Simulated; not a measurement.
# Run report: BSiSbH6S, molecular dynamics (part 1 of 2)

System: BSiSbH6S, SMILES SB[SiH2][SbH2].
Method: RKS revPBE-d3bj/def2-SVP.

The geometry comes from this level: PBE0-D4/def2-TZVP. Figures and captions count atoms from 1; the log counts them from 0 in places.

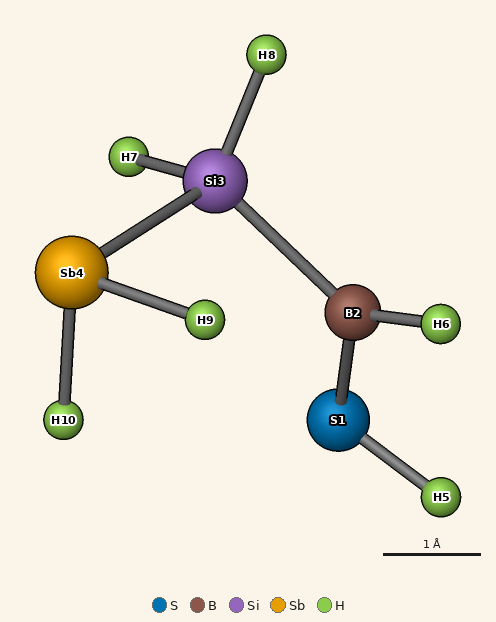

Fig. 1: The input geometry (ball-and-stick view, seen at a tilt; atoms are numbered from 1 in the order of the input). Sticks mark near contacts. Bond lengths as drawn: B–H 1.19 Å, B–S 1.77 Å, B–Si 1.99 Å, H–S 1.35 Å, H–Sb 1.71 Å, H–Si 1.49 Å and Sb–Si 2.59 Å.

Input
```yaml
crystal:
  periodic: [false, false, false]
  atoms:
    - {symbol: S, position_ang: [-1.061775, -0.037637, -2.202629]}
    - {symbol: B, position_ang: [-1.034611, -0.297575, -0.455044]}
    - {symbol: Si, position_ang: [0.603306, -1.053201, 0.387305]}
    - {symbol: Sb, position_ang: [1.856000, 0.959606, 1.420961]}
    - {symbol: H, position_ang: [-2.252171, 0.577789, -2.329661]}
    - {symbol: H, position_ang: [-1.961541, 0.047156, 0.211999]}
    - {symbol: H, position_ang: [1.546674, -1.715972, -0.555380]}
    - {symbol: H, position_ang: [0.307971, -1.991101, 1.505239]}
    - {symbol: H, position_ang: [0.398736, 1.602196, 2.042466]}
    - {symbol: H, position_ang: [1.680511, 1.857540, -0.022457]}
basis:
  gaussian: {orbitals: def2-SVP}
hamiltonian: {xc: {name: revPBE}, dispersion: d3bj}
md: {timestep: 0.5 fs, n_steps: 50, ensemble: nve, temperature: 700, initial_velocities: maxwell_boltzmann, seed: 233}
```

Run on 4 threads of Arm Neoverse V1, 23 GiB of memory available, shared host.

Run as:
```bash
dft run in.yaml --threads 4 --pin off --events-out ev --progress --plain --max-ram 10444MiB
```

Output
```
Functional definition: revPBE
  name "revPBE"
  cite "Zhang & Yang, Phys. Rev. Lett. 80, 890 (1998) doi:10.1103/PhysRevLett.80.890"
  cite "Perdew, Burke & Ernzerhof, Phys. Rev. Lett. 77, 3865 (1996) doi:10.1103/PhysRevLett.77.3865"
  parameter kappa = 1.245
  parameter beta = 0.06672455060314922
  exchange = pbe_x(kappa = kappa, mu = beta*pi^2/3)
  correlation = pbe_c(beta = beta)
1219 factors; their error is unknown
mean field evaluation 1: about -26012.4537 eV, gradient 3.0e1 eV
mean field evaluation 2: about -26006.8367 eV, gradient 4.8e1 eV
mean field evaluation 4: about -26015.9390 eV, gradient 2.0e0 eV
mean field evaluation 8: about -26015.9515 eV, gradient 4.5e-2 eV
mean field evaluation 16: about -26015.8922 eV, gradient 5.4e-5 eV
mean field -26015.89215545 eV, -956.0664025079 hartree, gradient 5.4e-5 eV, S^2 0.000000; 0 other end points of the search recorded, 0 dependent functions left out
the calculation of the forces begins
reference -26015.89220365 eV, -956.0664042789 hartree; 32, 32 occupied and 74, 74 virtual orbitals, 1219 factors
md step     0: t =     0.00 fs  T =   700.0 K  F+E_penalty+E_count = -26016.53550455 eV  E_kin = 0.723856 eV  conserved = -26015.81164855 eV  (27 SCF iters)
these checks for a lower state are left out or cut short: starts, cluster_reference, orbital_swaps, neighbouring_geometries, increment
1219 factors; their error is unknown
mean field -26015.89228376 eV, -956.0664072230 hartree, gradient 9.8e-6 eV, S^2 0.000000; 0 other end points of the search recorded, 0 dependent functions left out
the calculation of the forces begins
reference -26015.89233191 eV, -956.0664089925 hartree; 32, 32 occupied and 74, 74 virtual orbitals, 1219 factors
md step     1: t =     0.50 fs  T =   700.0 K  F+E_penalty+E_count = -26016.53549967 eV  E_kin = 0.723833 eV  conserved = -26015.81166641 eV  (30 SCF iters, 3 dispersion substeps)
[... from here on the SCF iterations and repeated set-up lines of each step are left out, up to the last step ...]
md step     2: t =     1.00 fs  T =   694.6 K  F+E_penalty+E_count = -26016.52998490 eV  E_kin = 0.718323 eV  conserved = -26015.81166155 eV  (30 SCF iters, 3 dispersion substeps)
md step     3: t =     1.50 fs  T =   684.1 K  F+E_penalty+E_count = -26016.51905692 eV  E_kin = 0.707420 eV  conserved = -26015.81163647 eV  (30 SCF iters, 3 dispersion substeps)
md step     4: t =     2.00 fs  T =   668.7 K  F+E_penalty+E_count = -26016.50313231 eV  E_kin = 0.691533 eV  conserved = -26015.81159882 eV  (30 SCF iters, 3 dispersion substeps)
md step     5: t =     2.50 fs  T =   649.2 K  F+E_penalty+E_count = -26016.48283599 eV  E_kin = 0.671279 eV  conserved = -26015.81155705 eV  (30 SCF iters, 3 dispersion substeps)
md step     6: t =     3.00 fs  T =   626.0 K  F+E_penalty+E_count = -26016.45887676 eV  E_kin = 0.647361 eV  conserved = -26015.81151528 eV  (30 SCF iters, 3 dispersion substeps)
md step     7: t =     3.50 fs  T =   600.0 K  F+E_penalty+E_count = -26016.43196689 eV  E_kin = 0.620492 eV  conserved = -26015.81147537 eV  (30 SCF iters, 3 dispersion substeps)
md step     8: t =     4.00 fs  T =   571.9 K  F+E_penalty+E_count = -26016.40279219 eV  E_kin = 0.591356 eV  conserved = -26015.81143602 eV  (30 SCF iters, 3 dispersion substeps)
md step     9: t =     4.50 fs  T =   542.2 K  F+E_penalty+E_count = -26016.37202482 eV  E_kin = 0.560629 eV  conserved = -26015.81139578 eV  (30 SCF iters, 3 dispersion substeps)
md step    10: t =     5.00 fs  T =   511.6 K  F+E_penalty+E_count = -26016.34034303 eV  E_kin = 0.528990 eV  conserved = -26015.81135329 eV  (30 SCF iters, 3 dispersion substeps)
md step    11: t =     5.50 fs  T =   480.7 K  F+E_penalty+E_count = -26016.30843678 eV  E_kin = 0.497126 eV  conserved = -26015.81131093 eV  (30 SCF iters, 3 dispersion substeps)
md step    12: t =     6.00 fs  T =   450.4 K  F+E_penalty+E_count = -26016.27697899 eV  E_kin = 0.465707 eV  conserved = -26015.81127230 eV  (30 SCF iters, 3 dispersion substeps)
md step    13: t =     6.50 fs  T =   421.0 K  F+E_penalty+E_count = -26016.24657755 eV  E_kin = 0.435336 eV  conserved = -26015.81124122 eV  (31 SCF iters, 3 dispersion substeps)
md step    14: t =     7.00 fs  T =   393.1 K  F+E_penalty+E_count = -26016.21772734 eV  E_kin = 0.406510 eV  conserved = -26015.81121776 eV  (31 SCF iters, 3 dispersion substeps)
md step    15: t =     7.50 fs  T =   367.1 K  F+E_penalty+E_count = -26016.19079950 eV  E_kin = 0.379599 eV  conserved = -26015.81120059 eV  (31 SCF iters, 3 dispersion substeps)
md step    16: t =     8.00 fs  T =   343.2 K  F+E_penalty+E_count = -26016.16607777 eV  E_kin = 0.354894 eV  conserved = -26015.81118371 eV  (31 SCF iters, 3 dispersion substeps)
md step    17: t =     8.50 fs  T =   321.7 K  F+E_penalty+E_count = -26016.14385477 eV  E_kin = 0.332696 eV  conserved = -26015.81115871 eV  (28 SCF iters, 3 dispersion substeps)
md step    18: t =     9.00 fs  T =   303.1 K  F+E_penalty+E_count = -26016.12455701 eV  E_kin = 0.313438 eV  conserved = -26015.81111932 eV  (30 SCF iters, 3 dispersion substeps)
md step    19: t =     9.50 fs  T =   288.0 K  F+E_penalty+E_count = -26016.10883980 eV  E_kin = 0.297775 eV  conserved = -26015.81106469 eV  (31 SCF iters, 3 dispersion substeps)
md step    20: t =    10.00 fs  T =   277.1 K  F+E_penalty+E_count = -26016.09758771 eV  E_kin = 0.286584 eV  conserved = -26015.81100394 eV  (31 SCF iters, 3 dispersion substeps)
md step    21: t =    10.50 fs  T =   271.6 K  F+E_penalty+E_count = -26016.09176692 eV  E_kin = 0.280812 eV  conserved = -26015.81095490 eV  (30 SCF iters, 3 dispersion substeps)
md step    22: t =    11.00 fs  T =   271.9 K  F+E_penalty+E_count = -26016.09214368 eV  E_kin = 0.281204 eV  conserved = -26015.81093933 eV  (30 SCF iters, 3 dispersion substeps)
md step    23: t =    11.50 fs  T =   278.5 K  F+E_penalty+E_count = -26016.09895282 eV  E_kin = 0.287980 eV  conserved = -26015.81097299 eV  (31 SCF iters, 3 dispersion substeps)
md step    24: t =    12.00 fs  T =   290.7 K  F+E_penalty+E_count = -26016.11165768 eV  E_kin = 0.300599 eV  conserved = -26015.81105824 eV  (31 SCF iters, 3 dispersion substeps)
md step    25: t =    12.50 fs  T =   307.3 K  F+E_penalty+E_count = -26016.12891941 eV  E_kin = 0.317739 eV  conserved = -26015.81118073 eV  (31 SCF iters, 3 dispersion substeps)
md step    26: t =    13.00 fs  T =   326.4 K  F+E_penalty+E_count = -26016.14881465 eV  E_kin = 0.337499 eV  conserved = -26015.81131551 eV  (31 SCF iters, 3 dispersion substeps)
md step    27: t =    13.50 fs  T =   346.0 K  F+E_penalty+E_count = -26016.16922511 eV  E_kin = 0.357791 eV  conserved = -26015.81143425 eV  (31 SCF iters, 3 dispersion substeps)
md step    28: t =    14.00 fs  T =   364.3 K  F+E_penalty+E_count = -26016.18827155 eV  E_kin = 0.376756 eV  conserved = -26015.81151544 eV  (31 SCF iters, 3 dispersion substeps)
md step    29: t =    14.50 fs  T =   380.2 K  F+E_penalty+E_count = -26016.20465716 eV  E_kin = 0.393110 eV  conserved = -26015.81154695 eV  (31 SCF iters, 3 dispersion substeps)
md step    30: t =    15.00 fs  T =   392.9 K  F+E_penalty+E_count = -26016.21785656 eV  E_kin = 0.406328 eV  conserved = -26015.81152904 eV  (30 SCF iters, 3 dispersion substeps)
md step    31: t =    15.50 fs  T =   402.9 K  F+E_penalty+E_count = -26016.22812782 eV  E_kin = 0.416657 eV  conserved = -26015.81147053 eV  (31 SCF iters, 3 dispersion substeps)
md step    32: t =    16.00 fs  T =   411.0 K  F+E_penalty+E_count = -26016.23637789 eV  E_kin = 0.424991 eV  conserved = -26015.81138687 eV  (31 SCF iters, 3 dispersion substeps)
md step    33: t =    16.50 fs  T =   418.4 K  F+E_penalty+E_count = -26016.24391595 eV  E_kin = 0.432618 eV  conserved = -26015.81129809 eV  (30 SCF iters, 3 dispersion substeps)
md step    34: t =    17.00 fs  T =   426.4 K  F+E_penalty+E_count = -26016.25213630 eV  E_kin = 0.440911 eV  conserved = -26015.81122546 eV  (30 SCF iters, 3 dispersion substeps)
md step    35: t =    17.50 fs  T =   436.1 K  F+E_penalty+E_count = -26016.26218208 eV  E_kin = 0.450994 eV  conserved = -26015.81118784 eV  (31 SCF iters, 3 dispersion substeps)
md step    36: t =    18.00 fs  T =   448.2 K  F+E_penalty+E_count = -26016.27464898 eV  E_kin = 0.463451 eV  conserved = -26015.81119789 eV  (28 SCF iters, 3 dispersion substeps)
md step    37: t =    18.50 fs  T =   462.4 K  F+E_penalty+E_count = -26016.28938822 eV  E_kin = 0.478129 eV  conserved = -26015.81125886 eV  (30 SCF iters, 3 dispersion substeps)
md step    38: t =    19.00 fs  T =   477.8 K  F+E_penalty+E_count = -26016.30545420 eV  E_kin = 0.494090 eV  conserved = -26015.81136387 eV  (30 SCF iters, 3 dispersion substeps)
md step    39: t =    19.50 fs  T =   492.9 K  F+E_penalty+E_count = -26016.32121095 eV  E_kin = 0.509714 eV  conserved = -26015.81149655 eV  (30 SCF iters, 3 dispersion substeps)
md step    40: t =    20.00 fs  T =   505.7 K  F+E_penalty+E_count = -26016.33458339 eV  E_kin = 0.522948 eV  conserved = -26015.81163563 eV  (30 SCF iters, 3 dispersion substeps)
md step    41: t =    20.50 fs  T =   514.1 K  F+E_penalty+E_count = -26016.34340377 eV  E_kin = 0.531647 eV  conserved = -26015.81175672 eV  (29 SCF iters, 3 dispersion substeps)
md step    42: t =    21.00 fs  T =   516.4 K  F+E_penalty+E_count = -26016.34580016 eV  E_kin = 0.533965 eV  conserved = -26015.81183538 eV  (30 SCF iters, 3 dispersion substeps)
md step    43: t =    21.50 fs  T =   511.3 K  F+E_penalty+E_count = -26016.34056695 eV  E_kin = 0.528713 eV  conserved = -26015.81185401 eV  (30 SCF iters, 3 dispersion substeps)
md step    44: t =    22.00 fs  T =   498.6 K  F+E_penalty+E_count = -26016.32744481 eV  E_kin = 0.515640 eV  conserved = -26015.81180432 eV  (30 SCF iters, 3 dispersion substeps)
md step    45: t =    22.50 fs  T =   479.2 K  F+E_penalty+E_count = -26016.30725143 eV  E_kin = 0.495562 eV  conserved = -26015.81168959 eV  (29 SCF iters, 3 dispersion substeps)
md step    46: t =    23.00 fs  T =   454.8 K  F+E_penalty+E_count = -26016.28181141 eV  E_kin = 0.470282 eV  conserved = -26015.81152922 eV  (30 SCF iters, 3 dispersion substeps)
md step    47: t =    23.50 fs  T =   427.7 K  F+E_penalty+E_count = -26016.25365398 eV  E_kin = 0.442300 eV  conserved = -26015.81135373 eV  (31 SCF iters, 3 dispersion substeps)
md step    48: t =    24.00 fs  T =   400.7 K  F+E_penalty+E_count = -26016.22553165 eV  E_kin = 0.414333 eV  conserved = -26015.81119886 eV  (31 SCF iters, 3 dispersion substeps)
md step    49: t =    24.50 fs  T =   376.0 K  F+E_penalty+E_count = -26016.19987270 eV  E_kin = 0.388780 eV  conserved = -26015.81109313 eV  (31 SCF iters, 3 dispersion substeps)
these checks for a lower state are left out or cut short: starts, cluster_reference, orbital_swaps, neighbouring_geometries, increment
1219 factors; their error is unknown
mean field -26015.56005600 eV, -956.0541980780 hartree, gradient 1.5e-5 eV, S^2 0.000000; 0 other end points of the search recorded, 0 dependent functions left out
the calculation of the forces begins
reference -26015.56010608 eV, -956.0541999185 hartree; 32, 32 occupied and 74, 74 virtual orbitals, 1219 factors
1219 factors; their error is unknown
mean field evaluation 416: about -26015.5601 eV, gradient 1.9e-2 eV
mean field -26015.56005600 eV, -956.0541980780 hartree, gradient 1.5e-5 eV, S^2 0.000000; 1 other end points of the search recorded, 0 dependent functions left out
the calculation of the forces begins
reference -26015.56010608 eV, -956.0541999185 hartree; 32, 32 occupied and 74, 74 virtual orbitals, 1219 factors
md step    50: t =    25.00 fs  T =   355.2 K  F+E_penalty+E_count = -26016.17833889 eV  E_kin = 0.367289 eV  conserved = -26015.81104960 eV  (28 SCF iters, 3 dispersion substeps)
```

The run behind this (10 atoms in its input) took 61 s of wall time on 4 threads of Arm Neoverse V1. The machine was shared with other jobs. The program was a development build.
